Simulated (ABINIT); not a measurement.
# PtSeS (P3m1): G0W0 with and without spin-orbit coupling

Wanted: the effect of spin-orbit coupling on the quasiparticle gap of PtSeS (P3m1).

Calculated with ABINIT 10.8.3; PBEsol and many-body steps on it, plane waves.

## 1. Set-up

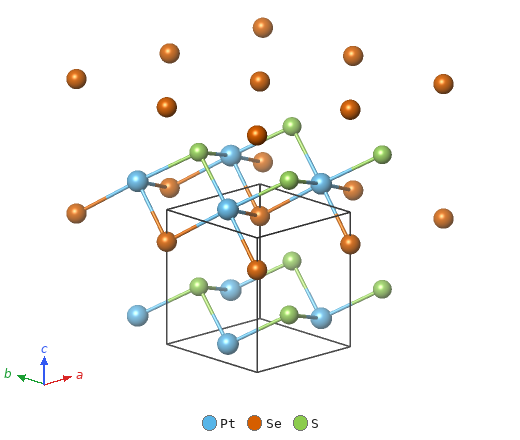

The cell as given, from a free direction (platinum blue, selenium orange, sulfur green). 2×2×2 cells are drawn. Bonds to atoms that aren't drawn are left out. Some periodic images of atoms are drawn too.

The cell and positions are those that the Materials Project relaxed with its own functionals (PBE, PBE+U or r2SCAN), kept fixed. Spin-orbit coupling is left out unless a step names it.

## 2. Empty states on the mesh, 3×3×2 mesh, 59 bands

This step: ABINIT 10.8.3; DFT, PBEsol, plane waves, norm-conserving pseudopotentials.

The sums over transitions need many empty states on a uniform mesh; this step solves for them.

The input, run.abi:

```
acell 3*1.0 Angstrom
rprim 
  3.682483399834 -0.000000000008 0.000000000000
  -1.841241699910 3.189124173275 0.000000000000
  0.000000000000 0.000000000000 5.426380000000
ntypat 3
znucl 78 34 16
natom 3
typat 1 2 3
xred 
  0.333333333333 0.666666666667 0.008069000000
  -0.000000000000 0.000000000000 0.761670000000
  0.666666666667 0.333333333333 0.230261000000
pp_dirpath "pseudos"
pseudos "Pt.upf, Se.upf, S.upf"
ecut 48
ngkpt 3 3 2
nshiftk 1
shiftk 0 0 0
kptopt 1
chksymbreak 0
iscf -2
irdden 1
istwfk *1
nband 59
nbdbuf 4
tolwfr 1e-09
nstep 60
prtvol 0
indata_prefix "in"
outdata_prefix "out"
tmpdata_prefix "tmp"
```

Launch:

```console
> OMP_NUM_THREADS=1 mpirun -n 6 abinit run.abi > log
```

Numbers of over 12 decimals in the logs are rounded to 6 here.

The program printed:

```text
.Version 10.8.3 of ABINIT. v10.8.2 released Aug 2026.

 Symmetries : space group P3 m 1 (#156); Bravais hP (primitive hexag.)
[... echo of the input left out ...]
== DATASET  1 ==================================================================
-   mpi_nproc: 6, omp_nthreads: 1 (-1 if OMP is not activated)

--- !DatasetInfo
iteration_state: {dtset: 1, }
dimensions: {natom: 3, nkpt: 6, mband: 59, nsppol: 1, nspinor: 1, nspden: 1, mpw: 6848, }
cutoff_energies: {ecut:  48.0, pawecutdg:  -1.0, }
[...]
0.82589    1.02587    1.02587    1.04856    1.09185    1.13939    1.13939    1.16523
   1.16524    1.25202    1.25202    1.30938    1.33270    1.35386    1.35386    1.38553
   1.40284    1.40284    1.49426
 prteigrs : prtvol=0 or 1, do not print more k-points.

== END DATASET(S) ==============================================================
================================================================================

 -outvars: echo values of variables after computation  --------
            nband          59
             nkpt           6
          spgroup         156
 [... the other variables as echoed above ...]

 Calculation completed.
```

Elapsed: 27 s, on 6 MPI ranks of Arm Neoverse N1, shared host; peak memory 0.47 GiB; 2.7 min of CPU time.

Numbers from this step:

```yaml
gap: 0.4150 eV
k_of_the_valence_top: 0, 0, 0
k_of_the_conduction_bottom: 0.3333, 0.3333, 0
least_direct_gap: 1.736 eV
k_points_computed: 6
lowest_point_of_the_top_converged_band_above_the_valence_top: 28.35 eV
```

On this mesh the gap is 0.415 eV.

The density comes from a self-consistent run that is not shown.

## 3. Screening, 3×3×2 mesh, 55 bands, screening to 98 eV

The RPA dielectric matrix is built and inverted for each q.

This step: RPA screening on PBEsol, plane waves, norm-conserving pseudopotentials.

Edit run.abi of step 2 so:

```diff
@@ -21,10 +21,11 @@
 chksymbreak 0
-iscf -2
-irdden 1
 istwfk *1
-nband 59
-nbdbuf 4
-tolwfr 1e-09
-nstep 60
-prtvol 0
+occopt 1
+irdwfk 1
+optdriver 3
+nband 55
+ecuteps 3.6
+inclvkb 0
+awtr 1
+symchi 1
 indata_prefix "in"
```

Launch:

```console
> OMP_NUM_THREADS=1 mpirun -n 8 abinit run.abi > log
```

The program printed:

```text
.Version 10.8.3 of ABINIT. v10.8.2 released Aug 2026.

 Symmetries : space group P3 m 1 (#156); Bravais hP (primitive hexag.)
[... echo of the input left out ...]
== DATASET  1 ==================================================================
-   mpi_nproc: 8, omp_nthreads: 1 (-1 if OMP is not activated)

--- !DatasetInfo
iteration_state: {dtset: 1, }
dimensions: {natom: 3, nkpt: 6, mband: 55, nsppol: 1, nspinor: 1, nspden: 1, mpw: 6848, }
cutoff_energies: {ecut:  48.0, pawecutdg:  -1.0, }
electrons: {nelect:   4.80000000E+01, charge:   0.00000000E+00, occopt:   1.00000000E+00, tsmear:   1.00000000E-02, }

 SCREENING: Calculation of the susceptibility and dielectric matrices

 Based on a program developped by R.W. Godby, V. Olevano, G. Onida, and L. Reining.
 Incorporated in ABINIT by V. Olevano, G.-M. Rignanese, and M. Torrent.
.Using double precision arithmetic ; gwpc =  8

[... cell and pseudopotentials left out ...]
--------------------------------------------------------------------------------

 ==== K-mesh for the wavefunctions ====
 Number of points in the irreducible wedge :     6
[... list of points left out ...]
 Together with  6 symmetry operations and time-reversal symmetry
 yields    18 points in the full Brillouin Zone.

 ==== Q-mesh for the screening function ====
 Number of points in the irreducible wedge :     6
[... list of points left out ...]
 Together with  6 symmetry operations and time-reversal symmetry
 yields    18 points in the full Brillouin Zone.

 setmesh: FFT mesh size selected  =    24x   24x   45
          total number of points  =        25920

 vcoul_init : cutoff-mode = AUXILIARY_FUNCTION
 q-points for optical limit:   1
     1)      0.000010    0.000020    0.000030

- screening: taking advantage of time-reversal symmetry
- Maximum band index for partially occupied states nbvw = 24
- Remaining bands to be divided among processors   nbcw = 31
- Number of bands treated by each node ~3

 Number of electrons calculated from density =   48.0000; Expected =   48.0000
 average of density, n =  0.111615
 r_s =    1.2884
 omega_plasma =   32.2268 [eV]

 calculating chi0 at frequencies [eV] :
  1    0.000000E+00    0.000000E+00
  2    0.000000E+00    3.222676E+01

--------------------------------------------------------------------------------
  q-point number  1        q = ( 0.000000, 0.000000, 0.000000) [r.l.u.]
--------------------------------------------------------------------------------
[... chi0 elements left out ...]
 For q-point:  0.000010 0.000020 0.000030
  dielectric constant =  13.5955
  dielectric constant without local fields =  16.6381

  Average fulfillment of the sum rule on Im[epsilon] for q-point    1 :     28.81  [%]
[... wings left out ...]
  q-point number  2        q = ( 0.333333, 0.000000, 0.000000) [r.l.u.]
--------------------------------------------------------------------------------
[... chi0 elements left out ...]
  Average fulfillment of the sum rule on Im[epsilon] for q-point    2 :     36.41  [%]

 [... 4 further q-points ...]
```

It took 11 s on 8 MPI ranks; peak memory 1.2 GiB; 85 s of CPU time.

This step gave:

```
ε∞ with local fields, on this mesh, along the program's q direction : 13.60
the same without local fields                                       : 16.64
plasma frequency                                                    : 32.23 eV
plane waves in the screening matrix                                 : 135
```

Local fields lower ε∞ by 18 %. On a Γ-centred mesh this coarse the value itself is usually too large, while a short band sum pulls it down.

## 4. Scalar-relativistic

The self-energy is evaluated for the states that the input lists, and the levels follow from it, in one-shot runs by the linearised quasiparticle equation.

This step: G0W0 on PBEsol, plane waves, norm-conserving pseudopotentials.

Edit run.abi of step 3 so:

```diff
@@ -24,8 +24,17 @@
 irdwfk 1
-optdriver 3
+optdriver 4
 nband 55
+gwcalctyp 0
+ecutsigx 48
+symsigma 1
+nkptgw 2
+kptgw 
+  0.0000000000 0.0000000000 0.0000000000
+  0.3333333333 0.3333333333 0.0000000000
+bdgw 
+  22 26
+  23 26
 ecuteps 3.6
-inclvkb 0
-awtr 1
-symchi 1
+irdscr 1
+ppmodel 1
 indata_prefix "in"
```

The program printed:

```text
.Version 10.8.3 of ABINIT. v10.8.2 released Aug 2026.

 Symmetries : space group P3 m 1 (#156); Bravais hP (primitive hexag.)
[... echo of the input left out ...]
== DATASET  1 ==================================================================
-   mpi_nproc: 8, omp_nthreads: 1 (-1 if OMP is not activated)

--- !DatasetInfo
iteration_state: {dtset: 1, }
dimensions: {natom: 3, nkpt: 6, mband: 55, nsppol: 1, nspinor: 1, nspden: 1, mpw: 6848, }
cutoff_energies: {ecut:  48.0, pawecutdg:  -1.0, }
electrons: {nelect:   4.80000000E+01, charge:   0.00000000E+00, occopt:   1.00000000E+00, tsmear:   1.00000000E-02, }

 SIGMA: Calculation of the GW corrections

 Based on a program developped by R.W. Godby, V. Olevano, G. Onida, and L. Reining.
 Incorporated in ABINIT by V. Olevano, G.-M. Rignanese, and M. Torrent.
.Using double precision arithmetic ; gwpc =  8

[... cell and pseudopotentials left out ...]
--------------------------------------------------------------------------------

 ==== K-mesh for the wavefunctions ====
 Number of points in the irreducible wedge :     6
[... list of points left out ...]
 Together with  6 symmetry operations and time-reversal symmetry
 yields    18 points in the full Brillouin Zone.

 ==== Q-mesh for screening function ====
 Number of points in the irreducible wedge :     6
[... list of points left out ...]
 Together with  6 symmetry operations and time-reversal symmetry
 yields    18 points in the full Brillouin Zone.

 vcoul_init : cutoff-mode = AUXILIARY_FUNCTION
 q-points for optical limit:   1
     1)      0.000010    0.000020    0.000030
 setmesh: FFT mesh size selected  =    40x   40x   64
          total number of points  =       102400

 Number of electrons calculated from density =   48.0000; Expected =   48.0000
 average of density, n =  0.111615
 r_s =    1.2884
 omega_plasma =   32.2268 [eV]

 === KS Band Gaps ===
  >>>> For spin  1
   Minimum direct gap =   1.7359 [eV], located at k-point      :   0.3333  0.3333  0.0000
   Fundamental gap    =   0.4149 [eV], Top of valence bands at :   0.0000  0.0000  0.0000
                                       Bottom of conduction at :   0.3333  0.3333  0.0000
 SIGMA fundamental parameters:
 PLASMON POLE MODEL  1
 number of plane-waves for SigmaX                 6775
 number of plane-waves for SigmaC and W            135
 number of plane-waves for wavefunctions          6775
 number of bands                                    55
 number of independent spin polarizations            1
 number of spinorial components                      1
 number of k-points in IBZ                           6
 number of q-points in IBZ                           6
 number of symmetry operations                       6
 number of k-points in BZ                           18
 number of q-points in BZ                           18
 number of frequencies for dSigma/dE                 9
 frequency step for dSigma/dE [eV]                0.25
 number of omega for Sigma on real axis              0
 max omega for Sigma on real axis  [eV]           0.00
 zcut for avoiding poles [eV]                     0.10

 EPSILON^-1 parameters (SCR file):
 dimension of the eps^-1 matrix on file            135
 dimension of the eps^-1 matrix used               135
 number of plane-waves for wavefunctions          6775
 number of bands                                    55
 number of q-points in IBZ                           6
 number of frequencies                               2
 number of real frequencies                          1
 number of imag frequencies                          1

 matrix elements of self-energy operator (all in [eV])

 Perturbative Calculation

--- !SelfEnergy_ee
iteration_state: {dtset: 1, }
kpoint     : [   0.000,    0.000,    0.000, ]
spin       : 1
KS_gap     :    1.997
QP_gap     :    2.824
Delta_QP_KS:    0.826
data: !SigmaeeData |
     Band     E0 <VxcDFT>   SigX SigC(E0)      Z dSigC/dE  Sig(E)    E-E0       E
       22   6.095 -14.449 -16.264   2.218   0.794  -0.259 -14.130   0.319   6.414
       23   6.095 -14.449 -16.264   2.218   0.794  -0.259 -14.130   0.319   6.414
       24   6.952 -14.183 -15.346   1.675   0.789  -0.267 -13.779   0.404   7.356
       25   8.949 -17.071 -13.438  -2.086   0.795  -0.257 -15.840   1.230  10.180
       26   8.949 -17.071 -13.438  -2.086   0.795  -0.257 -15.840   1.230  10.180

--- !SelfEnergy_ee
iteration_state: {dtset: 1, }
kpoint     : [   0.333,    0.333,    0.000, ]
spin       : 1
KS_gap     :    1.736
QP_gap     :    2.399
Delta_QP_KS:    0.663
data: !SigmaeeData |
     Band     E0 <VxcDFT>   SigX SigC(E0)      Z dSigC/dE  Sig(E)    E-E0       E
       23   5.407 -17.795 -20.992   3.911   0.788  -0.269 -17.232   0.563   5.970
       24   5.631 -17.528 -20.807   3.921   0.783  -0.278 -17.026   0.502   6.133
       25   7.367 -16.900 -13.318  -2.119   0.797  -0.254 -15.734   1.166   8.532
       26   7.681 -16.827 -13.176  -2.215   0.797  -0.255 -15.683   1.144   8.825

== END DATASET(S) ==============================================================
================================================================================

 -outvars: echo values of variables after computation  --------
           etotal      0.0000000000E+00
            nband          55
             nkpt           6
          spgroup         156
 [... the other variables as echoed above ...]

 Calculation completed.
```

It took 6.8 s on 8 MPI ranks; peak memory 0.93 GiB.

Numbers from this step:

```
G0W0 gap on the points computed              : 1.176 eV
starting gap on the mesh                     : 0.4150 eV
k of the valence top                         : 0, 0, 0
k of the conduction bottom                   : 0.3333, 0.3333, 0
Z at the valence top                         : 0.789
Z at the conduction bottom                   : 0.797
least direct G0W0 gap on the computed points : 2.399 eV
```

The gap on the mesh goes from 0.41 eV to 1.18 eV, a correction of +0.76 eV.

## 5. Empty states on the mesh, 3×3×2 mesh, 120 bands

This step: DFT, PBEsol with spin-orbit coupling, plane waves, norm-conserving pseudopotentials.

Edit run.abi of step 4 so:

```diff
@@ -16,2 +16,3 @@
 ecut 48
+nspinor 2
 ngkpt 3 3 2
@@ -21,20 +22,10 @@
 chksymbreak 0
+iscf -2
+irdden 1
 istwfk *1
-occopt 1
-irdwfk 1
-optdriver 4
-nband 55
-gwcalctyp 0
-ecutsigx 48
-symsigma 1
-nkptgw 2
-kptgw 
-  0.0000000000 0.0000000000 0.0000000000
-  0.3333333333 0.3333333333 0.0000000000
-bdgw 
-  22 26
-  23 26
-ecuteps 3.6
-irdscr 1
-ppmodel 1
+nband 120
+nbdbuf 10
+tolwfr 1e-09
+nstep 60
+prtvol 0
 indata_prefix "in"
```

Launch:

```console
> OMP_NUM_THREADS=1 mpirun -n 6 abinit run.abi > log
```

The program printed:

```text
.Version 10.8.3 of ABINIT. v10.8.2 released Aug 2026.

 Symmetries : space group P3 m 1 (#156); Bravais hP (primitive hexag.)
[... echo of the input left out ...]
== DATASET  1 ==================================================================
-   mpi_nproc: 6, omp_nthreads: 1 (-1 if OMP is not activated)

--- !DatasetInfo
iteration_state: {dtset: 1, }
dimensions: {natom: 3, nkpt: 6, mband: 120, nsppol: 1, nspinor: 2, nspden: 1, mpw: 6848, }
cutoff_energies: {ecut:  48.0, pawecutdg:  -1.0, }
[...]
1.32622    1.32622    1.35339    1.35339    1.35388    1.35388    1.38276    1.38276
   1.39916    1.39916    1.41281    1.41281    1.49184    1.49264    1.49504    1.50358
 prteigrs : prtvol=0 or 1, do not print more k-points.

== END DATASET(S) ==============================================================
================================================================================

 -outvars: echo values of variables after computation  --------
            nband         120
             nkpt           6
          spgroup         156
 [... the other variables as echoed above ...]

 Calculation completed.
```

Wall time 2.9 min (6 MPI ranks); peak memory 0.73 GiB; 17 min of CPU time.

This step gave:

- gap: 0.3913 eV
- k of the valence top: 0, 0, 0
- k of the conduction bottom: 0.3333, 0.3333, 0
- least direct gap: 1.586 eV
- k points computed: 6
- lowest point of the top converged band, above the valence top: 28.51 eV

On this mesh the gap is 0.391 eV.

The density comes from a self-consistent run that is not shown, made with spin-orbit coupling and fully relativistic files.

## 6. Screening, 3×3×2 mesh, 110 bands, screening to 98 eV

This step: RPA screening on PBEsol with spin-orbit coupling, plane waves, norm-conserving pseudopotentials.

Edit run.abi of step 5 so:

```diff
@@ -22,10 +22,11 @@
 chksymbreak 0
-iscf -2
-irdden 1
 istwfk *1
-nband 120
-nbdbuf 10
-tolwfr 1e-09
-nstep 60
-prtvol 0
+occopt 1
+irdwfk 1
+optdriver 3
+nband 110
+ecuteps 3.6
+inclvkb 0
+awtr 1
+symchi 1
 indata_prefix "in"
```

Launch:

```console
> OMP_NUM_THREADS=1 mpirun -n 8 abinit run.abi > log
```

The program printed:

```text
.Version 10.8.3 of ABINIT. v10.8.2 released Aug 2026.

 Symmetries : space group P3 m 1 (#156); Bravais hP (primitive hexag.)
[... echo of the input left out ...]
== DATASET  1 ==================================================================
-   mpi_nproc: 8, omp_nthreads: 1 (-1 if OMP is not activated)

--- !DatasetInfo
iteration_state: {dtset: 1, }
dimensions: {natom: 3, nkpt: 6, mband: 110, nsppol: 1, nspinor: 2, nspden: 1, mpw: 6848, }
cutoff_energies: {ecut:  48.0, pawecutdg:  -1.0, }
electrons: {nelect:   4.80000000E+01, charge:   0.00000000E+00, occopt:   1.00000000E+00, tsmear:   1.00000000E-02, }

 SCREENING: Calculation of the susceptibility and dielectric matrices

 Based on a program developped by R.W. Godby, V. Olevano, G. Onida, and L. Reining.
 Incorporated in ABINIT by V. Olevano, G.-M. Rignanese, and M. Torrent.
.Using double precision arithmetic ; gwpc =  8

[... cell and pseudopotentials left out ...]
--------------------------------------------------------------------------------

 ==== K-mesh for the wavefunctions ====
 Number of points in the irreducible wedge :     6
[... list of points left out ...]
 Together with  6 symmetry operations and time-reversal symmetry
 yields    18 points in the full Brillouin Zone.

 ==== Q-mesh for the screening function ====
 Number of points in the irreducible wedge :     6
[... list of points left out ...]
 Together with  6 symmetry operations and time-reversal symmetry
 yields    18 points in the full Brillouin Zone.

 setmesh: FFT mesh size selected  =    24x   24x   45
          total number of points  =        25920

 vcoul_init : cutoff-mode = AUXILIARY_FUNCTION
 q-points for optical limit:   1
     1)      0.000010    0.000020    0.000030

- screening: taking advantage of time-reversal symmetry
- Maximum band index for partially occupied states nbvw = 48
- Remaining bands to be divided among processors   nbcw = 62
- Number of bands treated by each node ~7

 Number of electrons calculated from density =   48.0000; Expected =   48.0000
 average of density, n =  0.111615
 r_s =    1.2884
 omega_plasma =   32.2268 [eV]

 calculating chi0 at frequencies [eV] :
  1    0.000000E+00    0.000000E+00
  2    0.000000E+00    3.222676E+01

--------------------------------------------------------------------------------
  q-point number  1        q = ( 0.000000, 0.000000, 0.000000) [r.l.u.]
--------------------------------------------------------------------------------
[... chi0 elements left out ...]
 For q-point:  0.000010 0.000020 0.000030
  dielectric constant =  13.4376
  dielectric constant without local fields =  16.3493

  Average fulfillment of the sum rule on Im[epsilon] for q-point    1 :     28.86  [%]
[... wings left out ...]
  q-point number  2        q = ( 0.333333, 0.000000, 0.000000) [r.l.u.]
--------------------------------------------------------------------------------
[... chi0 elements left out ...]
  Average fulfillment of the sum rule on Im[epsilon] for q-point    2 :     36.45  [%]

 [... 4 further q-points ...]
```

Elapsed: 65 s, on 8 MPI ranks; peak memory 3.2 GiB; 8.7 min of CPU time.

Numbers from this step:

```
ε∞ with local fields, on this mesh, along the program's q direction : 13.44
the same without local fields                                       : 16.35
plasma frequency                                                    : 32.23 eV
plane waves in the screening matrix                                 : 135
```

[end of part 1 of 2]

[Paths, hosts, dates, memory and timing lines, banners, echoed tables and standing remarks are left out of the program output.]

[Logs are printed without paths, hosts, clocks, repeated set-up lines and the standing remarks that a program may print on its own settings, such as how far it seeks lower states.]

[Runs of the session that timed out or met a known fault of the program may be left out.]

[Hosts, paths, dates, database ids (printed as entryN), source tags and the programs' standing remarks are cut or masked in the printed files.]

[G0W0 gaps are taken among the corrected bands and points alone; a level outside them can change the order at an edge.]

[Where the unnamed code stands beside ABINIT at settings called matched, ABINIT's density can come from a denser mesh and the files from another edition; pairs whose starting gaps differed by over 0.03 eV were left out, so agreement reads better than it is.]
